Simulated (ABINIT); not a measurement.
# Band structure of GaP

GaP, hexagonal, space group P6₃mc (No. 186); a = 3.842 Å and c = 6.333 Å. The bands below were calculated in ABINIT with the LDA functional (a plane-wave cutoff of 1225 eV). Dots are the computed points. Zero is the top of the valence band.

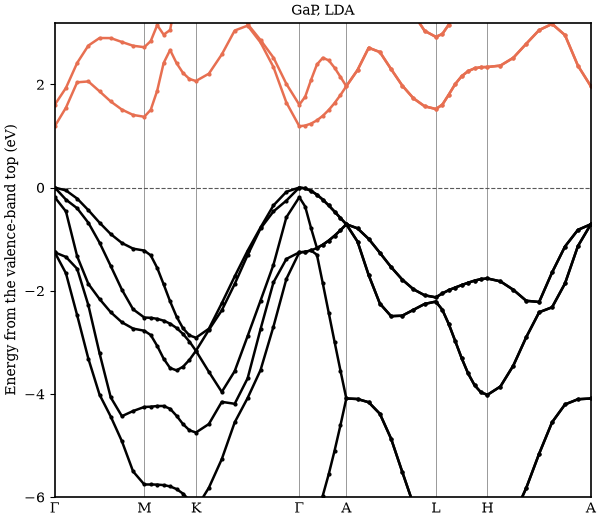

Both band edges lie at Γ on this path. The smallest gap on the path, 1.19 eV, is a vertical one to within 0.01 eV. Gaps from LDA tend to fall short of measured ones, often by a third or more.

| point | highest filled (eV) | lowest empty (eV) | difference (eV) |
| --- | --- | --- | --- |
| Γ | 0.00 | 1.19 | 1.19 |
| M | −1.22 | 1.37 | 2.59 |
| K | −2.91 | 2.07 | 4.98 |
| A | −0.71 | 1.96 | 2.68 |
| L | −2.13 | 1.52 | 3.65 |
| H | −1.76 | 2.34 | 4.10 |

Measured cost of this study's runs, whether or not they are used above (ABINIT, LDA, GaP, 4 atoms, cutoff 45 Ha), all on 4 MPI ranks of Arm Neoverse V1, shared host:

| run | k-mesh | wall time |
| --- | --- | --- |
| SCF | 6×6×4 | 85 s |
| bands | – | 1.9 min |

Each time is that of one step. Some steps read the files of earlier runs, which need not all be listed here.
